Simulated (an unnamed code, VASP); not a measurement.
# IrCl3 (IrCl3 (C2/c)) in two plane-wave programs

Aim: how closely do two programs agree when they are given the same cell, functional and k mesh? The structure shown is the end of the unnamed-code relaxation below.

Program: the unnamed code. Level of theory: plane waves, with VASP 6.6.1 beside it; single point at PBEsol. Results are calculated unless marked as measured.

## Step 1: The starting structure

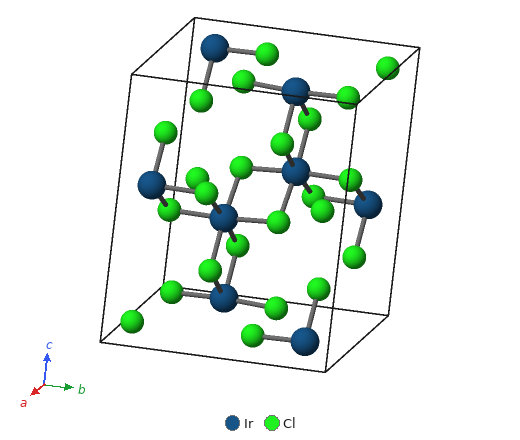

The starting structure, seen from a free direction (iridium blue, chlorine green). This picture shows the conventional cell, with its axes. Bonds to atoms that aren't drawn are left out.

## Step 2: unnamed code: relaxation, PBEsol

The unnamed code runs on its default PAW (the set named soft_2) files.

This run makes the geometry at which the two programs are then compared.

The input, input.yaml:

```yaml
crystal:
  lattice:
    - [3.5634639, -4.9578409, 0.0]
    - [3.5634639, 4.9578409, 0.0]
    - [-3.5277785, 0.0, 10.5017338]
  atoms:
    - { symbol: Ir, position: [0.79139712, 0.04161347, 0.5831214] }
    - { symbol: Ir, position: [0.20860288, 0.95838653, 0.4168786] }
    - { symbol: Ir, position: [0.04161347, 0.79139712, 0.0831214] }
    - { symbol: Ir, position: [0.95838653, 0.20860288, 0.9168786] }
    - { symbol: Cl, position: [0.65280335, 0.90358701, 0.75052936] }
    - { symbol: Cl, position: [0.81405531, 0.03954602, 0.07489893] }
    - { symbol: Cl, position: [0.18594469, 0.96045398, 0.92510107] }
    - { symbol: Cl, position: [0.26091969, 0.53489807, 0.07380242] }
    - { symbol: Cl, position: [0.03954602, 0.81405531, 0.57489893] }
    - { symbol: Cl, position: [0.09641299, 0.34719665, 0.74947064] }
    - { symbol: Cl, position: [0.34719665, 0.09641299, 0.24947064] }
    - { symbol: Cl, position: [0.90358701, 0.65280335, 0.25052936] }
    - { symbol: Cl, position: [0.96045398, 0.18594469, 0.42510107] }
    - { symbol: Cl, position: [0.73908031, 0.46510193, 0.92619758] }
    - { symbol: Cl, position: [0.53489807, 0.26091969, 0.57380242] }
    - { symbol: Cl, position: [0.46510193, 0.73908031, 0.42619758] }
basis:
  ecutwfc: 420
  xc_grid: 2
hamiltonian:
  xc: pbesol
kpoints:
  mp_grid: { grid: [5, 5, 3] }
scf:
  occupations: { method: fixed }
  max_iter: 100
relax:
  f_tol: 0.005
  max_steps: 60
  cell: {}
output:
  forces: true
  stress: true
checkpoint:
  write: "../cell.run"
  compress: false
  write_wavefunctions: false
  write_every: 100000
```

Run with:

```
$ dft run input.yaml --threads 2 --pin off --max-ram 3768MiB --backend cpu --events-out ev --progress --plain --runs-dir out
```

Numbers of over 12 decimals in the logs are rounded to 6 here.

Output:

```text
Engine: dft, aarch64-unknown-linux-gnu
Pseudopotentials: kind: paw
Pseudopotential: Ir, paw, valence charge 17, recommended cutoff 420 eV (normal), Ir.paw
Pseudopotential: Cl, paw, valence charge 7, recommended cutoff 420 eV (normal), Cl.paw
Functional definition: PBEsol
  exchange = pbesol_x
  correlation = pbesol_c
Crystal: 16 atoms, lattice volume = 371.070 Å³
Basis set: ecut = 420 eV, 7247 PW (Γ), exchange–correlation on 90×90×150 points (8 copies of the dense FFT grid, shifted against one another)
Bands: 92, of which v1, the nominal top of the filled ones, is band 76 counted from 1 (75 counted from 0)
Symmetry: 4 space group operations
Space group: C2/c (ITA 15), of the structure as read, at distance tolerance 7.2e-5 Å
k-points: 24 of 75
Non-local potential: Ir, projectors of the file, l = 0: 3, l = 1: 2, l = 2: 2, l = 3: 1
Non-local potential: Cl, projectors of the file, l = 0: 2, l = 1: 2, l = 2: 2
PAW form: soft (Blöchl's): semilocal exchange-correlation on the pseudo side does not see the compensation charge
PAW frozen core: Ir, regenerated for the run's functional, and the local potential with it (the file was generated under x = pbe(κ = 0.804, μ = 0.219515), c = pbe(β = 0.066725))
PAW frozen core: Cl, regenerated for the run's functional, and the local potential with it (the file was generated under x = pbe(κ = 0.804, μ = 0.219515), c = pbe(β = 0.066725))
PAW one-centre angular grid: Ir, 590 points (default); XC on 64 Gauss nodes
PAW one-centre angular grid: Cl, 110 points (default); XC on 64 Gauss nodes
Initial density: superposition of atomic densities (neutral atoms: chi_scale 0, normalization atom), corrected by the library's trained network
Initial wavefunctions: pseudopotential atomic-orbital guess
Functional: x = pbesol(κ = 0.804, μ = 0.123457), c = pbesol(β = 0.046)
SCF iter   1: F=—  HF=-59933.992026 eV  |F-HF|=—  |Δ(HF+E_count)|=         —  Δρ=5.41e-3  dr2=1.43e-1  ethr=1.77e-3  ⟨swp⟩=5.0  Hψ=7262  notcnv=0  defer=314
preconditioner: auto → Resta (q_TF=auto, 2.351 Å⁻¹)  ε∞=5.4  [insulator: Δε(μ)=1.855 eV  Ē_g=10.105 eV  n_scr=82 (ndim 8)  ℏωp=21.1 eV  f_vac=0.120  ε∞_Penn≈5.4]
SCF iter   2: F=—  HF=-59933.964452 eV  |F-HF|=—  |Δ(HF+E_count)|=   2.76e-2  Δρ=2.26e-3  dr2=1.60e-2  ethr=9.39e-5  ⟨swp⟩=2.9  Hψ=3873  notcnv=0  defer=335
SCF iter   3: F=—  HF=-59933.962165 eV  |F-HF|=—  |Δ(HF+E_count)|=   2.29e-3  Δρ=9.50e-4  dr2=3.26e-3  ethr=1.05e-5  ⟨swp⟩=3.0  Hψ=3756  notcnv=0  defer=336
SCF iter   4: F=—  HF=-59933.962317 eV  |F-HF|=—  |Δ(HF+E_count)|=   1.53e-4  Δρ=2.39e-4  dr2=1.95e-4  ethr=2.15e-6  ⟨swp⟩=2.0  Hψ=2880  notcnv=0  defer=198
SCF iter   5: F=—  HF=-59933.962489 eV  |F-HF|=—  |Δ(HF+E_count)|=   1.72e-4  Δρ=4.47e-5  dr2=1.10e-5  ethr=1.28e-7  ⟨swp⟩=2.0  Hψ=3208  notcnv=0  defer=192
SCF iter   6: F=—  HF=-59933.962416 eV  |F-HF|=—  |Δ(HF+E_count)|=   7.36e-5  Δρ=1.67e-5  dr2=2.00e-6  ethr=7.24e-9  ⟨swp⟩=2.0  Hψ=3456  notcnv=0  defer=192
SCF iter   7: F=—  HF=-59933.962417 eV  |F-HF|=—  |Δ(HF+E_count)|=   1.41e-6  Δρ=4.97e-6  dr2=1.65e-7  ethr=1.32e-9  ⟨swp⟩=2.0  Hψ=3217  notcnv=0  defer=192
SCF iter   8: F=-59933.962417 eV  HF=-59933.962417 eV  |F-HF|=1.39e-8  |Δ(HF+E_count)|=   2.36e-7  Δρ=1.47e-6  dr2=1.39e-8  ethr=6.58e-11  ⟨swp⟩=4.0  Hψ=6718  notcnv=0
SCF 1 converged in 8 iterations: F = -59933.962417 eV  dr2 = 1.39e-8
  greatest PAW one-centre occupation: 1.000 electrons in one spin orbital (limit 2), on the Ir atom at site 3 (counted from 0), in its partial waves of l = 0
relax step   1: F+E_penalty+E_count = -59933.96241729 eV  Δ(F+E_penalty+E_count) = +0.000e0 eV  max|allowed force component| = 4.341e-1 eV/Å  Δτ_max = 0.0000 Å  P = -2.395 GPa  Ω = 371.070 Å³  (8 SCF iters, dr2 threshold 1.00e-7 eV, accepted)
[...]
relax step   5: F+E_penalty+E_count = -59934.05441730 eV  Δ(F+E_penalty+E_count) = -7.308e-5 eV  max|allowed force component| = 2.248e-3 eV/Å  Δτ_max = 0.0016 Å  P = -0.003 GPa  Ω = 366.869 Å³  energy of the carried Pulay correction = +3.597e-4 eV  (7 SCF iters, accepted)
[...]
relax step   6: F+E_penalty+E_count = -59934.05450344 eV  Δ(F+E_penalty+E_count) = -8.614e-5 eV  max|allowed force component| = 2.909e-3 eV/Å  Δτ_max = 0.0041 Å  P = +0.006 GPa  Ω = 367.155 Å³  energy of the carried Pulay correction = +3.351e-4 eV  (8 SCF iters, accepted)
[...]
relax step   7: F+E_penalty+E_count = -59934.05414815 eV  Δ(F+E_penalty+E_count) = +3.553e-4 eV  max|allowed force component| = 2.906e-3 eV/Å  Δτ_max = 0.0000 Å  P = +0.007 GPa  Ω = 367.155 Å³  stress off target by 7.75e-3 GPa  SCF on the basis re-selected at this cell (its energy is not comparable with the rows above)  (5 SCF iters)
basis re-selected at this cell: Δ(F+E_penalty+E_count) = +3.553e-4 eV, ΔP = +0.001 GPa vs the last step (what re-selecting the basis moved, of the pressure what is left beyond the Pulay correction that the steps carried, after the strain that the cell walked since its last selection, with what the two solves' SCF thresholds leave and, on support functions, any second-order correction that the steps lacked; it is no m [...]
SCF converged after 5 iterations
Free energy (F): -59934.054148 eV
Harris-Foulkes:  -59934.054148 eV  (|F-HF|=1.46e-11)
Internal energy: -59934.054148 eV  (E = F + TS)
E sigma→0 (E₀):  -59934.054148 eV
Fermi energy:    5.853235 eV
--- Per-component energies (eV) ---
  E_band       = -1707.180466
  E_kinetic    = 4427.254512
  E_local      = -15392.149006  (includes V_loc(G=0)·N_el)
  E_nonlocal   = 655.123362
  E_hartree    = 6077.470519
  E_xc         = -2329.602033
  E_vxc        = -2644.701554  (∫ρ·V_xc dr)
  E_paw        = -44057.811275  (= ΣΔE_a)
  E_vpaw       = -907.650379  (= ΣTr[D̂ρ^β])
  E_aug_tail   = 0.001359  (compensation charges beyond the density's cutoff)
  E_ewald      = -9316.343912
  E_core_change = 2.002324  (= ΣΔE_core)
  E_smearing   = -0.000000  (= −TS)
  E_closure    = -0.000000  (closes the sum)
  Σ components = -59934.054148   (vs F -59934.054148, Δ=0.00e0)
--- Forces (eV/Å), atoms counted from 1 ---
  atom   1  Ir     0.00007364    -0.00019122    -0.00194721
  atom   2  Ir    -0.00007364     0.00019122     0.00194721
  atom   3  Ir     0.00007364     0.00019122    -0.00194721
  atom   4  Ir    -0.00007364    -0.00019122     0.00194721
  atom   5  Cl    -0.00209778    -0.00088436    -0.00045182
  atom   6  Cl     0.00093381     0.00190206     0.00117040
  atom   7  Cl    -0.00093381    -0.00190206    -0.00117040
  atom   8  Cl    -0.00136225    -0.00160997     0.00290645
  atom   9  Cl     0.00093381    -0.00190206     0.00117040
  atom  10  Cl     0.00209778    -0.00088436     0.00045182
  atom  11  Cl     0.00209778     0.00088436     0.00045182
  atom  12  Cl    -0.00209778     0.00088436    -0.00045182
  atom  13  Cl    -0.00093381     0.00190206    -0.00117040
  atom  14  Cl     0.00136225     0.00160997    -0.00290645
  atom  15  Cl    -0.00136225     0.00160997     0.00290645
  atom  16  Cl     0.00136225    -0.00160997    -0.00290645
  max |Σ_I F_I| component: 8.67e-19 eV/Å
--- Stress (GPa, compression-positive) ---
        0.004574       0.000000      -0.000137
        0.000000       0.007754       0.000000
       -0.000137       0.000000       0.007400
  P = ⅓ Tr σ = 0.0066 GPa (0.066 kbar)
--- Relaxed structure (6 steps of the walk, 6 accepted, 1 SCFs on fresh bases) ---
  F+E_penalty+E_count = -59934.05414815 eV   max|allowed force component| = 2.906e-3 eV/Å   (the final SCF, on the basis selected at the relaxed cell)
  cell:  # Å, volume = 367.1550 Å³
    - [3.577825, -4.920610, -0.00309426]
    - [3.577825, 4.920610, -0.00309426]
    - [-3.551115, 0.0, 10.430598]
  atoms:
    - { symbol: Ir, position: [0.791360, 0.041595, 0.582958] }
    - { symbol: Ir, position: [0.208640, 0.958405, 0.417042] }
    - { symbol: Ir, position: [0.041595, 0.791360, 0.082958] }
    - { symbol: Ir, position: [0.958405, 0.208640, 0.917042] }
    - { symbol: Cl, position: [0.657010, 0.907761, 0.750262] }
    - { symbol: Cl, position: [0.818091, 0.042076, 0.074633] }
    - { symbol: Cl, position: [0.181909, 0.957924, 0.925367] }
    - { symbol: Cl, position: [0.256535, 0.532143, 0.074079] }
    - { symbol: Cl, position: [0.042076, 0.818091, 0.574633] }
    - { symbol: Cl, position: [0.092239, 0.342990, 0.749738] }
    - { symbol: Cl, position: [0.342990, 0.092239, 0.249738] }
    - { symbol: Cl, position: [0.907761, 0.657010, 0.250262] }
    - { symbol: Cl, position: [0.957924, 0.181909, 0.425367] }
    - { symbol: Cl, position: [0.743465, 0.467857, 0.925921] }
    - { symbol: Cl, position: [0.532143, 0.256535, 0.574079] }
    - { symbol: Cl, position: [0.467857, 0.743465, 0.425921] }
```

It took 1.7 min on 2 threads of Arm Neoverse V2, shared host; peak memory 1 GiB.

(Part 1 of 2 ends here.)

[Lines on the potential files, build, host, timing and source positions are cut from VASP's logs without a mark.]

[Logs are printed without paths, hosts, clocks, repeated set-up lines and the standing remarks that a program may print on its own settings, such as how far it seeks lower states.]

[Hosts, paths, dates, database ids (printed as entryN), source tags and the programs' standing remarks are cut or masked in the printed files.]
